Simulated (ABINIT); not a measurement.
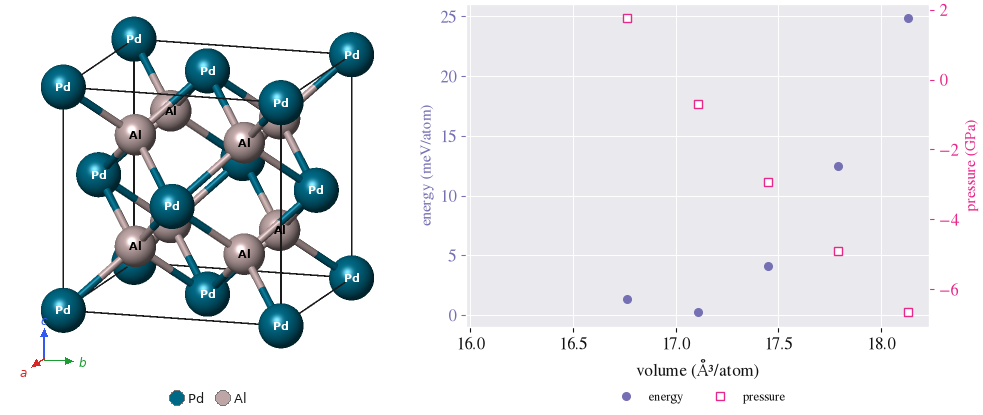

The figure shows the energy and pressure against volume for Al₂Pd, space group Fm-3m (No. 225). The conventional cell is drawn beside the plot.

Cell as given: a = 4.171 Å, b = 4.171 Å, c = 4.171 Å, α = 60.00°, β = 60.00°, γ = 60.00°; 3 atoms.

How it was computed, with ABINIT 10.8.3: plane-wave DFT, no spin polarisation; energies at scaled volumes of the given cell, shape and fractions fixed, counted from the fit's minimum, third-order Birch-Murnaghan fit. Level: PBEsol.

```json
{"setting": "k mesh", "value": "8×8×8"}
{"setting": "occupations", "value": "Fermi–Dirac"}
{"setting": "smearing width", "value": "0.05 eV"}
{"setting": "potentials", "value": "PseudoDojo NC SR PBEsol v0.4.1 standard"}
{"setting": "wave cutoff", "value": "1116 eV"}
```

The points at volume 16.08 Å³/atom and 16.42 Å³/atom are left out of the plot. What values does the calculation give there?

| volume (Å³/atom) | energy (meV/atom) | pressure (GPa) |
| --- | --- | --- |
| 16.08 | 20.79 | 7.56 |
| 16.42 | 7.95 | 4.50 |

Keep in mind: pressures at fixed basis lie under the slope of the energies.

The PBEsol equation of state behind this (3 atoms in its input) needed 8 min of wall time on one thread of Arm Neoverse V1. Command: `abinit run.abi > log 2>&1`. The host was shared, so the time is rough.
